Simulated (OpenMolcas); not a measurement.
# Multiconfigurational calculation, with input and output: V³⁺

V³⁺, among 5 point charges of −0.98 e at 1.9 Å, trigonal bipyramid (D3h), axial distortion 0.92, whose field is part of the energies. Computed at this level: state-averaged CASSCF, active space 2 electrons in the shell 3d, basis ANO-RCC-VDZP, DKH2 scalar Hamiltonian, spin-orbit coupling by RASSI with atomic mean-field integrals (OpenMolcas).

Output (extracts):
```
--- SEWARD ---
Basis set label: V.ANO-RCC...5S4P2D1F.

      Electronic valence basis set:
      ------------------
      Associated Effective Charge  23.000000 au
      Associated Actual Charge     23.000000 au
      Nuclear Model: Point charge

      Shell  nPrim  nBasis  Cartesian Spherical Contaminant
         s      21       5        X
         p      15       4        X
         d      10       2                 X
         f       6       1                 X
                  Relativistic Douglas-Kroll-Hess integrals:
                    - DKH order of Hamiltonian: 2
                    - DKH order of Properties : 0
                  Atomic mean-field integrals
--- RASSCF ---
Wave function specifications:
      -----------------------------

      Number of closed shell electrons          18
      Number of electrons in active shells       2
      Max number of holes in RAS1 space          0
      Max nr of electrons in RAS3 space          0
      Number of inactive orbitals                9
      Number of active orbitals                  5
      Number of secondary orbitals              20
      Spin quantum number                      1.0
      State symmetry                             1
Orbital specifications:
      -----------------------

      Symmetry species                           1
                                                 a
      Frozen orbitals                            0
      Inactive orbitals                          9
      Active orbitals                            5
      RAS1 orbitals                              0
      RAS2 orbitals                              5
      RAS3 orbitals                              0
      Secondary orbitals                        20
      Deleted orbitals                           0
      Number of basis functions                 34
      Number of CSFs                            10
      Number of root(s) required                10
      Iter CI   SX   CI       RASSCF       Energy    max ROT     max BLB   max BLB  Level Ln srch  Step   QN
          iter iter root      energy       change     param      element    value   shift minimum  type update
 Nr of preliminary CI iterations:   1
        1   1    7    0  -950.43175181    0.00E+00   2.34E-01*   9  22 1 -3.41E-01*  0.26   0.00    SX    NO
        2   1    7    0  -950.59162690   -1.60E-01* -1.25E-02    7  20 1  1.05E-01*  0.43   0.00    SX    NO
        3   1    6    0  -950.59605253   -4.43E-03* -8.24E-03    4  21 1  6.61E-03*  0.41   0.00    SX    NO
        4   1    5    0  -950.59622137   -1.69E-04*  7.28E-04    7  20 1  3.90E-03*  0.42   0.00    SX    NO
        5   1    5    0  -950.59622987   -8.50E-06*  4.92E-04    7  20 1  4.66E-04*  0.42   1.23    QN   YES
        6   1    4    0  -950.59623044   -5.76E-07*  2.55E-05    8  10 1 -9.26E-05   0.42   1.00    QN   YES
        7   1    4    0  -950.59623045   -7.67E-09   1.51E-05    8  10 1 -3.68E-05   0.42   1.56    QN   YES
      Convergence after  7 iterations
        8   1    4    0  -950.59623045   -1.37E-09   1.51E-05    8  18 1  2.81E-06   0.42   1.56    QN   YES
      Natural orbitals and occupation numbers for root  1
      sym 1:   0.500000   0.500000  -0.000000   0.500000   0.500000
      Natural orbitals and occupation numbers for root  2
      sym 1:   0.500000   0.500000  -0.000000   0.500000   0.500000
      Natural orbitals and occupation numbers for root  3
      sym 1:   0.000000   0.743084   0.256916   0.743084   0.256916
::    RASSCF root number  1 Total energy:   -950.62855938
::    RASSCF root number  2 Total energy:   -950.62855737
::    RASSCF root number  3 Total energy:   -950.62545551
::    RASSCF root number  4 Total energy:   -950.61972748
::    RASSCF root number  5 Total energy:   -950.61972747
::    RASSCF root number  6 Total energy:   -950.60623349
::    RASSCF root number  7 Total energy:   -950.60623348
::    RASSCF root number  8 Total energy:   -950.55797486
::    RASSCF root number  9 Total energy:   -950.53491775
::    RASSCF root number 10 Total energy:   -950.53491775
--- RASSCF ---
Wave function specifications:
      -----------------------------

      Number of closed shell electrons          18
      Number of electrons in active shells       2
      Max number of holes in RAS1 space          0
      Max nr of electrons in RAS3 space          0
      Number of inactive orbitals                9
      Number of active orbitals                  5
      Number of secondary orbitals              20
      Spin quantum number                      0.0
      State symmetry                             1
Orbital specifications:
      -----------------------

      Symmetry species                           1
                                                 a
      Frozen orbitals                            0
      Inactive orbitals                          9
      Active orbitals                            5
      RAS1 orbitals                              0
      RAS2 orbitals                              5
      RAS3 orbitals                              0
      Secondary orbitals                        20
      Deleted orbitals                           0
      Number of basis functions                 34
      Number of CSFs                            15
      Number of root(s) required                15
      Iter CI   SX   CI       RASSCF       Energy    max ROT     max BLB   max BLB  Level Ln srch  Step   QN
          iter iter root      energy       change     param      element    value   shift minimum  type update
 Nr of preliminary CI iterations:   1
        1   1    6    0  -950.52408883    0.00E+00  -1.44E-02   10  23 1 -6.27E-03*  0.41   0.00    SX    NO
        2   1    6    0  -950.52473275   -6.44E-04* -1.25E-03    9  22 1 -7.15E-03*  0.40   0.00    SX    NO
        3   1    5    0  -950.52476657   -3.38E-05*  6.69E-04    9  22 1 -7.85E-04*  0.40   0.00    SX    NO
        4   1    5    0  -950.52476885   -2.29E-06*  1.79E-04    9  22 1 -3.68E-04*  0.40   0.00    SX    NO
        5   1    4    0  -950.52476903   -1.80E-07*  7.20E-05    9  22 1 -7.44E-05   0.40   1.40    LS   YES
        6   1    4    0  -950.52476905   -1.61E-08*  3.48E-05    7  20 1  4.84E-05   0.40   1.00    QN   YES
        7   1    4    0  -950.52476905   -2.02E-09   1.46E-05    3  20 1  3.74E-06   0.40   1.10    QN   YES
      Convergence after  7 iterations
        8   1    4    0  -950.52476905   -1.85E-10   1.46E-05    9  22 1 -1.51E-06   0.40   1.10    QN   YES
      Natural orbitals and occupation numbers for root  1
      sym 1:   0.479600   0.520400  -0.000000   0.479600   0.520400
      Natural orbitals and occupation numbers for root  2
      sym 1:   0.479600   0.479600   0.520400   0.520400   0.000000
      Natural orbitals and occupation numbers for root  3
      sym 1:   0.659393   0.275356   0.659393   0.275356   0.130501
::    RASSCF root number  1 Total energy:   -950.56480858
::    RASSCF root number  2 Total energy:   -950.56480858
::    RASSCF root number  3 Total energy:   -950.56175802
::    RASSCF root number  4 Total energy:   -950.55418645
::    RASSCF root number  5 Total energy:   -950.55418644
::    RASSCF root number  6 Total energy:   -950.53913277
::    RASSCF root number  7 Total energy:   -950.53913277
::    RASSCF root number  8 Total energy:   -950.53352168
::    RASSCF root number  9 Total energy:   -950.53343432
::    RASSCF root number 10 Total energy:   -950.51784594
::    RASSCF root number 11 Total energy:   -950.51784593
::    RASSCF root number 12 Total energy:   -950.50611135
::    RASSCF root number 13 Total energy:   -950.50611135
::    RASSCF root number 14 Total energy:   -950.49962091
::    RASSCF root number 15 Total energy:   -950.37903068
--- RASSI ---
SPIN-FREE ENERGIES:
  (Shifted by EMIN (a.u.) =       -950.6285593772)

 SF State       Relative EMIN(au)   Rel lowest level(eV)    D:o, cm**(-1)      L_eff

     1             0.0000000000        0.0000000000              0.0000         3.0
     2             0.0000020107        0.0000547126              0.4413         3.0
     3             0.0031038677        0.0844605418            681.2202         3.0
     4             0.0088319022        0.2403283033           1938.3785         3.0
     5             0.0088319032        0.2403283295           1938.3787         3.0
     6             0.0223258889        0.6075183862           4899.9662         3.0
     7             0.0223258924        0.6075184802           4899.9670         3.0
    11             0.0637507978        1.7347475836          13991.6829         2.1
    12             0.0637507978        1.7347475836          13991.6829         2.1
    13             0.0668013529        1.8177574151          14661.2023         2.2
     8             0.0705845171        1.9207025587          15491.5109         1.0
    14             0.0743729319        2.0237905769          16322.9718         2.2
    15             0.0743729331        2.0237906083          16322.9721         2.2
    16             0.0894266040        2.4334218635          19626.8710         4.0
    17             0.0894266040        2.4334218635          19626.8710         4.0
     9             0.0936416283        2.5481185161          20551.9618         1.1
    10             0.0936416299        2.5481185610          20551.9622         1.1
    18             0.0950376936        2.5861073893          20858.3628         4.0
    19             0.0951250524        2.5884845436          20877.5358         4.0
    20             0.1107134407        3.0126661979          24298.7916         3.9
    21             0.1107134431        3.0126662634          24298.7921         3.9
    22             0.1224480280        3.3319805845          26874.2358         3.9
    23             0.1224480292        3.3319806166          26874.2361         3.9
    24             0.1289384699        3.5085945062          28298.7231         3.8
    25             0.2495286940        6.7900216718          54765.2181         0.3
     Dipole printing threshold changed to   1.00000000E+00

++ Dipole transition strengths (spin-free states):
   -----------------------------------------------
     for osc. strength at least  1.00000000E+00

  ( Max oscillator strength is only    1.7375596766167002E-005 )
--
Eigenvalues of complex Hamiltonian:
   -----------------------------------
  (Shifted by EMIN (a.u.) =       -950.6285593772)

 SO State       Relative EMIN(au)   Rel lowest level(eV)    D:o, cm**(-1)     J-value

     1            -0.0015067420        0.0000000007              0.0000         1.5
     2            -0.0015067420        0.0000000000              0.0000         1.5
     3            -0.0000337582        0.0400819306            323.2826         1.7
     4            -0.0000317522        0.0401365161            323.7228         1.7
     5             0.0014447574        0.0803143918            647.7793         1.6
     6             0.0014447574        0.0803143918            647.7793         1.6
     7             0.0025842228        0.1113208248            897.8630         2.7
     8             0.0028571234        0.1187468280            957.7578         2.9
     9             0.0028571234        0.1187468265            957.7577         2.9
    10             0.0083478500        0.2681571098           2162.8330         3.0
    11             0.0088257407        0.2811611780           2267.7178         3.5
    12             0.0089480014        0.2844880605           2294.5510         3.2
    13             0.0089480023        0.2844880849           2294.5511         3.2
    14             0.0092214004        0.2919276264           2354.5551         2.8
    15             0.0092214004        0.2919276269           2354.5551         2.8
    16             0.0214302202        0.6241465374           5034.0813         2.7
    17             0.0214302202        0.6241465371           5034.0813         2.7
    18             0.0224339590        0.6514596633           5254.3765         2.8
    19             0.0224339625        0.6514597571           5254.3773         2.8
    20             0.0233160471        0.6754625027           5447.9725         2.6
    21             0.0233160571        0.6754627754           5447.9747         2.6
    22             0.0636392231        1.7727120187          14297.8867         1.9
    23             0.0636392231        1.7727120188          14297.8867         1.9
    24             0.0665295323        1.8513613377          14932.2362         2.2
    25             0.0707109624        1.9651438476          15849.9540         1.3
    26             0.0707109624        1.9651438478          15849.9540         1.3
    27             0.0708266666        1.9682923205          15875.3482         1.6
    28             0.0742972111        2.0627306469          16637.0447         1.3
    29             0.0742972122        2.0627306779          16637.0449         1.3
    30             0.0894370794        2.4747074520          19959.8617         1.6
    31             0.0894370794        2.4747074520          19959.8617         1.6
    32             0.0931567385        2.5759245329          20776.2325         1.1
    33             0.0931796688        2.5765484958          20781.2651         1.2
    34             0.0936722221        2.5899515545          20889.3681         1.4
    35             0.0936722237        2.5899515993          20889.3684         1.4
    36             0.0942273846        2.6050582958          21011.2121         1.1
    37             0.0942273846        2.6050582956          21011.2121         1.1
    38             0.0950502433        2.6274494228          21191.8088         2.9
    39             0.0951375874        2.6298261772          21210.9786         2.9
    40             0.1107283014        3.0540711162          24632.7448         3.4
    41             0.1107283038        3.0540711817          24632.7453         3.4
Weights of the five most important spin-orbit-free states for each spin-orbit state.

 SO State  Total energy (au)           Spin-free states, spin, and weights
 -------------------------------------------------------------------------------------------------------
    1        -0.001507       1 1.0  0.4995    2 1.0  0.4988    7 1.0  0.0013   14 0.0  0.0003    4 1.0  0.0000
    2        -0.001507       1 1.0  0.4995    2 1.0  0.4988    6 1.0  0.0013   15 0.0  0.0003    4 1.0  0.0000
    3        -0.000034       1 1.0  0.9986    6 1.0  0.0007    7 1.0  0.0007   19 0.0  0.0000    3 1.0  0.0000
    4        -0.000032       2 1.0  0.9986    6 1.0  0.0007    7 1.0  0.0007   18 0.0  0.0000    3 1.0  0.0000
    5         0.001445       2 1.0  0.5003    1 1.0  0.4996   17 0.0  0.0001   16 0.0  0.0001   15 0.0  0.0000
    6         0.001445       2 1.0  0.5003    1 1.0  0.4996   16 0.0  0.0001   17 0.0  0.0001   15 0.0  0.0000
    7         0.002584       3 1.0  0.9203    4 1.0  0.0396    5 1.0  0.0396   13 0.0  0.0005   10 1.0  0.0000
    8         0.002857       3 1.0  0.9605    5 1.0  0.0392   11 0.0  0.0001    7 1.0  0.0001    6 1.0  0.0001
    9         0.002857       3 1.0  0.9605    4 1.0  0.0392   12 0.0  0.0001    7 1.0  0.0001    6 1.0  0.0001
   10         0.008348       4 1.0  0.5000    5 1.0  0.5000   10 1.0  0.0000    9 1.0  0.0000    6 1.0  0.0000
   11         0.008826       4 1.0  0.4603    5 1.0  0.4603    3 1.0  0.0793   24 0.0  0.0001   13 0.0  0.0000
   12         0.008948       4 1.0  0.9526    3 1.0  0.0394    6 1.0  0.0038    7 1.0  0.0038   12 0.0  0.0004
```

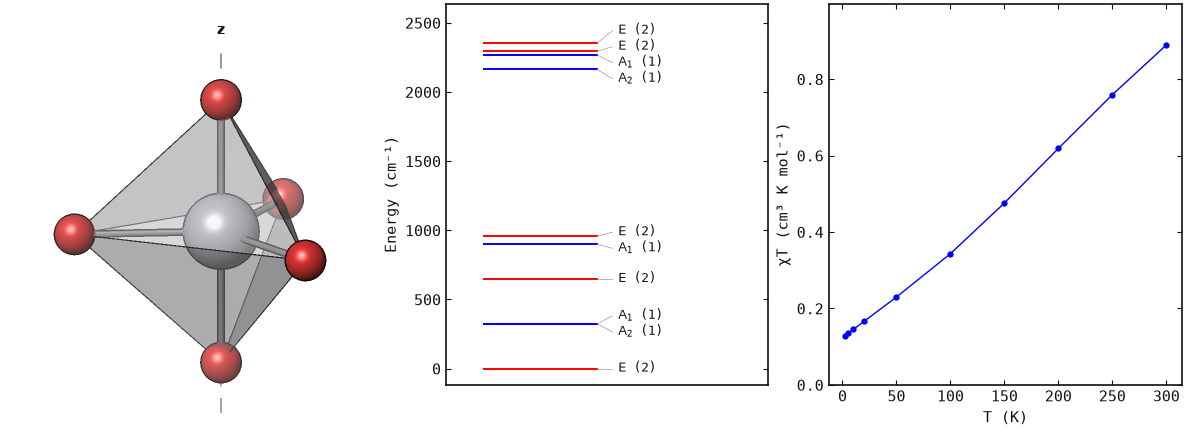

Fig. 1: V³⁺ (3d²) among 5 point charges of −0.98 e at 1.9 Å, arranged as: trigonal bipyramid (D3h), axial distortion 0.92, with its levels and susceptibility. Labels give the representation in O, Td, D4 or D3 as the site allows (double group for half-integer spin) where it could be assigned and, in brackets, the degeneracy; spin-free states, where drawn, share the zero of the spin-orbit levels. Powder susceptibility by Van Vleck's formula. The ground level is E, doubly degenerate, 100 % from states of spin multiplicity 3. Its principal g values are 0.00, 0.00 and 1.99, easy-axis. The next level lies at 323 cm⁻¹ (A₂). χT is 0.128 cm³ K mol⁻¹ at 2 K and 0.889 at 300 K, an effective moment of 2.67 μB.

Input:
```
&GATEWAY
Coord
1

V 0.0 0.0 0.0
Basis=ANO-RCC-VDZP
Group=NoSym
NoMove
AngMom=0.0 0.0 0.0
AMFI
XField
5 Angstrom 0
1.900000 0.000000 0.000000 -0.980000
-0.950000 1.645448 0.000000 -0.980000
-0.950000 -1.645448 0.000000 -0.980000
0.000000 0.000000 1.748000 -0.980000
0.000000 0.000000 -1.748000 -0.980000
&SEWARD
&RASSCF
FileOrb=start.orb
Symmetry=1
Spin=3
nActEl=2 0 0
Inactive=9
Ras2=5
CIRoot=10 10 1
SDav=10
CIMx=300
Iter=120 100
PrWF=0.3
OrbListing=Nothing
MaxOrb=0
>>> COPY $Project.JobIph JOB001
&RASSCF
FileOrb=start.orb
Symmetry=1
Spin=1
nActEl=2 0 0
Inactive=9
Ras2=5
CIRoot=15 15 1
SDav=15
CIMx=300
Iter=120 100
PrWF=0.3
OrbListing=Nothing
MaxOrb=0
>>> COPY $Project.JobIph JOB002
&RASSI
NrOfJobIphs=2 10 15
1 2 3 4 5 6 7 8 9 10
1 2 3 4 5 6 7 8 9 10 11 12 13 14 15
IphNames
JOB001
JOB002
EJob
SpinOrbit
DIPRint=1.0
SOCoupling=1000.0
Subsets=2
Property=9
'ANGMOM' 1 'ANGMOM' 2 'ANGMOM' 3 'MLTPL  1' 1 'MLTPL  1' 2 'MLTPL  1' 3
'AMFI' 1 'AMFI' 2 'AMFI' 3
SOProperty=3
'ANGMOM' 1 'ANGMOM' 2 'ANGMOM' 3
```

The file start.orb holds starting orbitals from an earlier step. A driver script formed the levels outside the program, from RASSI's spin-orbit matrix and the active-space energies, averaged over the components of each term or state.

Run as:
```bash
OMP_NUM_THREADS=1 MOLCAS_MEM=1689 MOLCAS_PROJECT=a pymolcas a.inp > a.log  # once for each step of the input, in one work folder
```

Key numbers:

- outcome: converged
- energy of the lowest spin-free term: −950.62856 hartree
- energy of the lowest spin-orbit level: −950.63007 hartree
- largest spread among components of a term: 0.0 cm⁻¹
- hardware: 1 thread of Intel Xeon (Sapphire Rapids), 10 GiB of memory available, shared host
- wall time: 5 s

Notes:

Without dynamic correlation the splittings between terms come out too large, often by 20 to 50 %. Limits: point charges lack covalency, field too small at true ligand charges.
